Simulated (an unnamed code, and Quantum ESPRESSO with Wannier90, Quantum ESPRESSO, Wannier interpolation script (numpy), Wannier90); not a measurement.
## CaCd in the unnamed code and in Quantum ESPRESSO with Wannier90

The same cell of CaCd goes through two programs. Which numbers are robust?

Main program and level: unnamed code, and Quantum ESPRESSO with Wannier90; PBE, plane waves, spinors with spin–orbit coupling; Wannier interpolation.

### Step 1. The starting structure

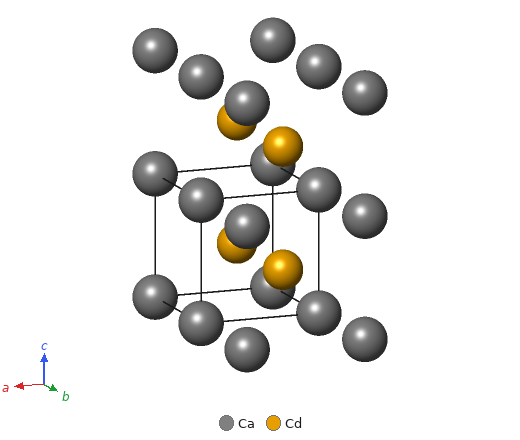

The cell as given, from a free direction (calcium grey, cadmium orange). 1×2×2 cells are drawn. Some periodic images of atoms are drawn too.

The cell is taken from the Materials Project. The cell comes from a database of computed structures and need not be a phase that has been made.

### Step 2. Self-consistent run, the unnamed code

A spin Hall current needs spin–orbit coupling here, so the states are spinors from the start. The run fixes the density and the energy scale for the windows of the Wannier step. A path through the zone is solved too, as a test for the model.

File input.yaml:

```yaml
crystal:
  lattice:
    - [3.80926031, 0.0, 0.0]
    - [0.0, 3.80926031, 0.0]
    - [0.0, 0.0, 3.80926031]
  atoms:
    - { symbol: Ca, position: [0.0, 0.0, 0.0] }
    - { symbol: Cd, position: [0.5, 0.5, 0.5] }
kpoints:
  mp_grid: { grid: [6, 6, 6] }
  band_path:
    path:
      - [0.0, 0.0, 0.0]
      - [0.0, 0.5, 0.0]
      - [0.5, 0.5, 0.0]
      - [0.0, 0.0, 0.0]
      - [0.5, 0.5, 0.5]
      - [0.0, 0.5, 0.0]
    npoints: 15
scf:
  occupations: { method: fermi_dirac, width: 0.05 }
  n_extra_bands: 24
  max_iter: 120
hamiltonian:
  xc: pbe
magnetization:
  noncollinear: true
  spin_orbit: true
output:
  write_bands: true
  eigenvalues: true
checkpoint:
  write: ck
```

Launch:

```bash
dft run input.yaml --threads 2 --pin off --max-ram 6144MiB --backend cpu --events-out ev --progress --plain --runs-dir out
```

Numbers of over 12 decimals in the logs are rounded to 6 here.

The program printed:

```text
scf.n_extra_bands = 24 over 30 filled bands (N_el = 30.0): the run solves 54 bands
Engine: dft, aarch64-unknown-linux-gnu
Pseudopotentials: kind: paw_fr
Pseudopotential: Ca, paw_fr, valence charge 10, recommended cutoff 420 eV (normal), Ca.paw#standard-fr
Pseudopotential: Cd, paw_fr, valence charge 20, recommended cutoff 420 eV (normal), Cd.paw#standard-fr
Functional definition: PBE
[...]
k-point 0: bands = [... 26 lower, 3.2415, 3.2415, 11.0090, 11.0090, 11.0090, 11.0090, 13.5399, 13.5399, ... 20 higher]
  k-point 1: bands = [... 26 lower, 3.5663, 3.5663, 10.3174, 10.3174, 11.0670, 11.0670, 12.6649, 12.6649, ... 20 higher]
  k-point 2: bands = [... 26 lower, 4.5120, 4.5120, 8.3561, 8.3561, 11.1935, 11.1935, 11.9988, 11.9988, ... 20 higher]
  k-point 19: bands = [... 26 lower, 8.7835, 8.7835, 8.9783, 8.9783, 8.9783, 8.9783, 9.5179, 9.5179, ... 20 higher]
[key lines of the parts left out:]
SCF converged after 8 iterations
Magnetization: |M| = 0.0000 μB,  M = (+0.0000, +0.0000, +0.0000) μB
Free energy (F): -10074.746485 eV
Fermi energy:    9.470735 eV
```

It took 16 s on 2 threads of Arm Neoverse V2, shared host; peak memory 0.54 GiB.

This step gave:

- Fermi energy: 9.471 eV

The run, held to time reversal, converged; its Fermi energy lies at 9.47 eV on this program's zero.

### Step 3. Overlaps and projections

The dense sums are done on a tight-binding model made from this coarse mesh. The frozen window covers the Fermi energy, where the model has to be best; the outer window reaches high to give the trial orbitals states to project on.

Trial orbitals: Ca 4s, Ca 4p, Ca 3d, Cd 5s, Cd 5p and Cd 4d (36 spinor functions). The windows are counted from the Fermi energy of the run before: outer to 27.2 eV above it, frozen to 3.0 eV.

input.yaml, the sections that differ from step 2:

```yaml
kpoints:
  mp_grid: { grid: [6, 6, 6] }
checkpoint:
  read: ck
output:
  wannier:
    kmesh: [4, 4, 4]
    projections:
      - { species: Ca, l: s, shell: 4 }
      - { species: Ca, l: p, shell: 4 }
      - { species: Ca, l: d, shell: 3 }
      - { species: Cd, l: s, shell: 5 }
      - { species: Cd, l: p, shell: 5 }
      - { species: Cd, l: d, shell: 4 }
    seedname: w
    disentanglement: { window: [0.36, 36.69], frozen_window: [0.36, 12.47] }
# crystal, scf, hamiltonian, magnetization: as in step 2
```

The program printed:

```text
Ca: the file doesn't list 3d, so it is added from the neutral free atom; the dataset's partial waves leave at most 8.5e-3 of an orbital's norm unspanned inside its sphere
Ca: the file doesn't list 4p, so it is added from the neutral free atom; the dataset's partial waves leave at most 1.1e-3 of an orbital's norm unspanned inside its sphere
[...]
k-point 0: bands = [... 26 lower, 3.2416, 3.2416, 11.0090, 11.0090, 11.0090, 11.0090, 13.5399, 13.5399, ... 20 higher]
  k-point 1: bands = [... 26 lower, 3.5663, 3.5663, 10.3174, 10.3174, 11.0669, 11.0669, 12.6649, 12.6649, ... 20 higher]
  k-point 2: bands = [... 26 lower, 4.5120, 4.5120, 8.3561, 8.3561, 11.1934, 11.1934, 11.9988, 11.9988, ... 20 higher]
  k-point 19: bands = [... 26 lower, 8.7835, 8.7835, 8.9783, 8.9783, 8.9783, 8.9783, 9.5179, 9.5179, ... 20 higher]
[key lines of the parts left out:]
SCF converged after 2 iterations
Magnetization: |M| = 0.0000 μB,  M = (+0.0000, +0.0000, +0.0000) μB
Free energy (F): -10074.746485 eV
Fermi energy:    9.470731 eV
```

It took 30 s on 2 threads; peak memory 0.81 GiB.

The run warns that some states missed the solver's threshold; the test on the path below shows whether that reached the model.

The run wrote the overlaps, projections and energies for the next step.

### Step 4. Sums over the zone

Now the model is summed over the zone. Several meshes show the convergence; the finer ones use the symmetry of the state to skip equivalent points.

A script picks the subspace from the projections, lowers the spread by a short descent, and takes spin and orbital operators from the orthonormalised projections. Pairs of states closer than 0.02 eV are damped in the spin and orbital sums (the key broadening serves the optics alone). Meshes are rounded to multiples of the Wannier mesh, and the results are averaged over the point group, which imposes its zeros and equalities. The tops of the windows are set anew from the energies on the Wannier mesh. 

File berry.in:

```
seed = w
model = projections
fermi_energy = 9.47073
temperature = 100
threads = 2
electrons = 14
meshes = 24 24 24  56 56 56  84 84 84
reduce_mesh = true
outer_window = 0.36 35.69
frozen_window = 0.36 12.47
subspace_iterations = 15
spread_steps = 150
start = atomic
broadening = 0.1
bands_file = bands.tsv
path = 0 0 0  0 0.5 0  0.5 0.5 0  0 0 0  0.5 0.5 0.5  0 0.5 0
check_window = 1.5
```

Launch:

```bash
python berry.py berry.in
```

The program printed:

```text
Wannier interpolation of Berry-phase quantities

 bands 88, functions 36, k-points 64 (4 4 4), neighbours 6
 states in the outer window: 60 to 70; frozen: 16 to 22
 subspace: Omega_I = 35.8947 A^2 after 15 iterations; least singular value of the projections 1.14e-01; spread descent 42 steps; share on the trial orbitals 0.9898
 total spread 59.1518 A^2
   n      centre (A)                     spread (A^2)
   1    0.0000    0.0000    0.0000     2.2452
   2    0.0000    0.0000    0.0000     2.2452
   3    0.0000    0.0000    0.0000     2.8806
   4    0.0000    0.0000    0.0000     2.8806
   5    0.0000    0.0000    0.0000     2.8806
   6    0.0000    0.0000    0.0000     2.8806
[...]
sums are averaged over 96 operations of the point group (48 with time reversal)
 Fermi level of the model for 14 electrons at 100 K: 9.4476 eV (-23 meV from the typed one)

 bands on the path within 1.5 eV of the Fermi level: miss against the run's own, r.m.s. 26.4 meV, largest 79 meV (446 levels)
 model ready after 11 s

 anomalous Hall conductivity at the Fermi level (S/cm)
   mesh            T = 0: yz          zx          xy    |  T: yz          zx          xy       seconds   points summed
   24   24   24          0.0         0.0         0.0  |         0.0         0.0         0.0      16.6     13824
   56   56   56          0.0         0.0         0.0  |         0.0         0.0         0.0       9.8      7680
   84   84   84          0.0         0.0         0.0  |         0.0         0.0         0.0      21.8     18304
 mesh 24 24 24: spin Hall z:xy x:yz y:zx     110.8     110.8     110.8; orbital     962.3     962.3     962.3; Nernst   0.000   0.000   0.000
 mesh 56 56 56: spin Hall z:xy x:yz y:zx     124.4     124.4     124.4; orbital     952.4     952.4     952.4; Nernst   0.000   0.000   0.000
 mesh 84 84 84: spin Hall z:xy x:yz y:zx     117.1     117.1     117.1; orbital     958.3     958.3     958.3; Nernst   0.000   0.000   0.000
 largest part removed by the averaging on the shifted mesh 24 24 24 (noise of model and mesh): ahc 0, shc 10, ohc 116

 at the Fermi level, T = 100 K: states below 14.001, density of states 1.281 /eV a cell
[...]
plasma energies xx yy zz (eV):    6.029    6.029    6.029
[...]
spin Hall conductivity ((hbar/e) S/cm); rows current, columns field
   x         0.0        0.0        0.0
             0.0        0.0      117.1
             0.0     -117.1        0.0
   y         0.0        0.0     -117.1
             0.0        0.0        0.0
           117.1        0.0        0.0
   z         0.0      117.1        0.0
          -117.1        0.0        0.0
             0.0        0.0        0.0
 orbital (atom-centred) Hall conductivity ((hbar/e) S/cm); rows current, columns field
   x         0.0        0.0        0.0
             0.0        0.0      958.3
             0.0     -958.3        0.0
   y         0.0        0.0     -958.3
             0.0        0.0        0.0
           958.3        0.0        0.0
   z         0.0      958.3        0.0
          -958.3        0.0        0.0
             0.0        0.0        0.0
[...]
done after 59 s
```

Run time: 59 s. Hardware: 2 threads; peak memory 0.33 GiB.

Counting electrons on the dense mesh moves the Fermi energy by -23 meV from the typed one; the mesh and smearing of the self-consistent run and the miss of the model all enter. All sums of the script use the moved value.

The model follows the run's bands within 1.5 eV of the Fermi energy to 26 meV r.m.s. and 79 meV at worst, inside the 50 and 400 meV that were set as limits.

On the meshes from coarse to fine the spin Hall component z:xy at 100 K reads 111, 124 and 117 (hbar/e) S/cm. The last step changes it by about 6 %.

T = 100 K, mesh [84, 84, 84]. Spin Hall conductivity, z:xy = x:yz = y:zx against shift of the Fermi energy, zero at the neutral filling:

| shift of the Fermi energy (eV) | spin Hall conductivity, z:xy = x:yz = y:zx ((hbar/e) S/cm) |
| --- | --- |
| -1.4 | 12.1 |
| -1.2 | 14.7 |
| -1.0 | 19.6 |
| -0.8 | 31.9 |
| -0.6 | 37.0 |
| -0.4 | -222 |
| -0.2 | 78 |
| 0.0 | 117 |
| 0.2 | 117 |
| 0.4 | 109 |
| 0.6 | 92.7 |
| 0.8 | 44.1 |
| 1.0 | -17.2 |
| 1.2 | -45.8 |
| 1.4 | -58.8 |

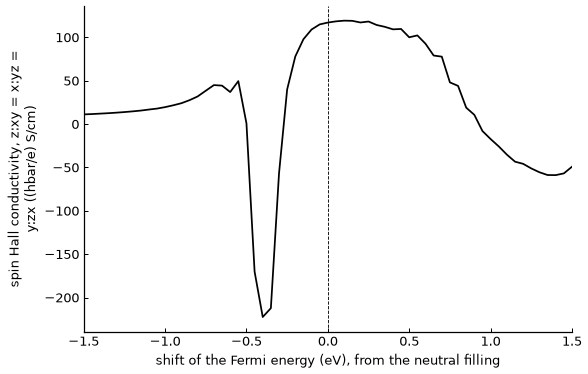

Spin Hall conductivity, z:xy = x:yz = y:zx against shift of the Fermi energy.

### Step 5. SCF on spinors, Quantum ESPRESSO

The second program starts from the same cell.

File scf.in:

```
&control
  calculation = 'scf', prefix = 'w', outdir = './tmp', pseudo_dir = './pseudo'
/
&system
  ibrav = 0, nat = 2, ntyp = 2
  ecutwfc = 87
  occupations = 'smearing', smearing = 'fd', degauss = 0.003675
  nbnd = 55
  noncolin = .true., lspinorb = .true.
/
&electrons
  conv_thr = 1e-09, mixing_beta = 0.4, mixing_mode = 'plain', electron_maxstep = 100
/
CELL_PARAMETERS angstrom
 3.80926031 0.00000000 0.00000000
 0.00000000 3.80926031 0.00000000
 0.00000000 0.00000000 3.80926031
ATOMIC_SPECIES
 Ca 1.0 Ca.upf
 Cd 1.0 Cd.upf
ATOMIC_POSITIONS crystal
 Ca 0.00000000 0.00000000 0.00000000
 Cd 0.50000000 0.50000000 0.50000000
K_POINTS automatic
 6 6 6 0 0 0
```

Launch:

```bash
OMP_NUM_THREADS=1 mpirun -n 2 pw.x -nk 2 -in scf.in > scf.out
```

The program printed:

```text
[excerpt: banner, timings and solver notes left out]
Program PWSCF v.7.5 starts
     bravais-lattice index     =            0
     lattice parameter (alat)  =       7.1985  a.u.
     unit-cell volume          =     373.0084 (a.u.)^3
     number of atoms/cell      =            2
     number of atomic types    =            2
     number of electrons       =        30.00
     number of Kohn-Sham states=           55
[...]
Called by electrons:
     Called by c_bands:
     Called by *egterg:
     Called by h_psi:
     General routines
     Parallel routines
=------------------------------------------------------------------------------=
   JOB DONE.
=------------------------------------------------------------------------------=
=------------------------------------------------------------------------------=
   JOB DONE.
=------------------------------------------------------------------------------=
[key lines of the parts left out:]
!    total energy              =    -428.08016466 Ry
the Fermi energy is     9.5813 ev
convergence has been achieved in  10 iterations
```

This step gave:

```
Fermi energy : 9.581 eV
```

The run, held to time reversal, converged; its Fermi energy lies at 9.58 eV on this program's zero.

### Step 6. States on the Wannier mesh

This interface needs every point of a uniform mesh, without symmetry, and many empty states for the outer window.

File nscf.in:

```
&control
  calculation = 'nscf', prefix = 'w', outdir = './tmp', pseudo_dir = './pseudo', verbosity = 'low'
/
&system
  ibrav = 0, nat = 2, ntyp = 2
  ecutwfc = 87
  occupations = 'smearing', smearing = 'fd', degauss = 0.003675
  nbnd = 90
  noncolin = .true., lspinorb = .true.
  nosym = .true., noinv = .true.
/
&electrons
  conv_thr = 1e-09, mixing_beta = 0.4, mixing_mode = 'plain', electron_maxstep = 100, diago_full_acc = .true.
/
CELL_PARAMETERS angstrom
 3.80926031 0.00000000 0.00000000
 0.00000000 3.80926031 0.00000000
 0.00000000 0.00000000 3.80926031
ATOMIC_SPECIES
 Ca 1.0 Ca.upf
 Cd 1.0 Cd.upf
ATOMIC_POSITIONS crystal
 Ca 0.00000000 0.00000000 0.00000000
 Cd 0.50000000 0.50000000 0.50000000
K_POINTS crystal
64
 0.0000000000 0.0000000000 0.0000000000 0.01562500
 0.0000000000 0.0000000000 0.2500000000 0.01562500
 0.0000000000 0.0000000000 0.5000000000 0.01562500
 ... (the rest of the uniform mesh)
```

Launch:

```bash
OMP_NUM_THREADS=1 mpirun -n 2 pw.x -nk 2 -in nscf.in > nscf.out
```

The program printed:

```text
[excerpt: banner, timings and solver notes left out]
[banner, memory and clock lines left out]
     bravais-lattice index     =            0
     lattice parameter (alat)  =       7.1985  a.u.
     unit-cell volume          =     373.0084 (a.u.)^3
     number of atoms/cell      =            2
     number of atomic types    =            2
     number of electrons       =        30.00
     number of Kohn-Sham states=           90
     kinetic-energy cutoff     =      87.0000  Ry
     charge density cutoff     =     348.0000  Ry
[...]
24.9114  24.9114  26.4966  26.4966  27.9540  27.9540  28.0176  28.0176
    28.6247  28.6247  28.7017  28.7017  29.7569  29.7569  32.2014  32.2014
    33.8274  33.8274  33.8583  33.8583  36.3535  36.3535  36.4097  36.4097
    38.1988  38.1988  38.3653  38.3653  38.4953  38.4953  39.0886  39.0886
    39.0917  39.0917
     the Fermi energy is     9.9120 ev
     (compare with:     9.5813 eV, computed in scf)
     XML data file, pseudopotentials, collected wavefunctions
```

### Step 7. Overlaps, projections and spin matrices

Overlaps between neighbouring points give spreads and the position operator; the spin matrices serve the spin current.

File pw2wan.in:

```
&inputpp
  outdir = './tmp', prefix = 'w', seedname = 'w'
  write_mmn = .true., write_amn = .true., write_spn = .true., spn_formatted = .true.
/
```

Launch:

```bash
OMP_NUM_THREADS=1 mpirun -n 2 pw2wannier90.x -in pw2wan.in > pw2wannier90.out
```

The program printed:

```text
[excerpt: banner, timings and solver notes left out]
[banner, memory and clock lines left out]
     Reading nscf_save data
     ./tmp/w.save/
     IMPORTANT: XC functional enforced from input :
     Exchange-correlation= PBE
                           (   1   4   3   4   0   0   0)
     Any further DFT definition will be discarded
     Please, verify this is what you really want
     Reading collected, re-writing distributed wavefunctions
      Spin CASE ( non-collinear )
  Wannier mode is: standalone
  -----------------
  *** Reading nnkp
  -----------------
[...]
0.000000    0.000000    0.000000  1  1  1    1.000000
[... cut ...]
  *** Compute  A projections
  Number of local k points =       64
  AMN calculated
  ---------------
  *** Compute  M
  ---------------
  Number of local k points =       64
  MMN calculated
  ------------------
  *** Compute  Spin
  ------------------
  Number of local k points =       64
  SPIN calculated
  *** Orbital terms are not computed
  *** SHC terms are not computed
  ----------------
  *** Write bands
  ----------------
  *** Plot info is not printed
  *** Parity info is not printed
  ------------
  *** Stop pp
  ------------
     Internal routines:
     Internal routines:
```

### Step 8. Subspace and localisation

Wannier90 first disentangles the subspace, then fixes the gauge.

File w.win:

```
num_wann = 36
num_bands = 74
exclude_bands = 1-16
dis_win_max = 37.52
dis_froz_max = 12.58
dis_num_iter = 200
dis_conv_tol = 1e-7
dis_mix_ratio = 0.8
num_iter = 200
conv_tol = 1e-6
conv_window = 4
num_print_cycles = 50
guiding_centres = true
spinors = true
spn_formatted = true
write_u_matrices = true
begin projections
f=0.000000,0.000000,0.000000:s;p;d
f=0.500000,0.500000,0.500000:s;p;d
end projections
begin unit_cell_cart
ang
 3.80926031 0.00000000 0.00000000
 0.00000000 3.80926031 0.00000000
 0.00000000 0.00000000 3.80926031
end unit_cell_cart
begin atoms_frac
Ca 0.00000000 0.00000000 0.00000000
Cd 0.50000000 0.50000000 0.50000000
end atoms_frac
mp_grid = 4 4 4
begin kpoints
 0.0000000000 0.0000000000 0.0000000000
 0.0000000000 0.0000000000 0.2500000000
 0.0000000000 0.0000000000 0.5000000000
 ... (the rest of the uniform mesh)
end kpoints
```

Launch:

```bash
OMP_NUM_THREADS=1 mpirun -n 2 wannier90.x w > wannier90.out
```

The program printed:

```text
[excerpt: banners, tables of k-points and intermediate centres left out]
                                    SYSTEM
                                    ------
                              Lattice Vectors (Ang)
                    a_1     3.809260   0.000000   0.000000
                    a_2     0.000000   3.809260   0.000000
                    a_3     0.000000   0.000000   3.809260
                   Unit Cell Volume:      55.27414  (Ang^3)
                        Reciprocal-Space Vectors (Ang^-1)
                    b_1     1.649450   0.000000   0.000000
[...]
 All done: wannier90 exiting
```

Numbers from this step:

| Quantity | Value |
| --- | --- |
| gauge-invariant spread | 35.13 Å² |
| diagonal spread | 0.003739 Å² |
| off-diagonal spread | 8.948 Å² |
| total spread | 44.08 Å² |

Interpolated by postw90 (geninterp) along a path through the zone, the model misses the run's bands near the Fermi energy by 16 meV r.m.s. (57 meV at most).

[end of part 1 of 2]

[Logs and program files are shortened in this print: banners, set-up blocks, solver, clock and traceback lines can be left out without a mark of their own.]

[Logs are printed without paths, hosts, clocks, repeated set-up lines and the standing remarks that a program may print on its own settings, such as how far it seeks lower states.]

[Hosts, paths, dates, database ids (printed as entryN), source tags and the programs' standing remarks are cut or masked in the printed files.]

[Where a cell is said to come from a database of computed structures, the database is the Materials Project.]

[Lattice constants of own cells that a recipe calls measured were typed without a cited source.]
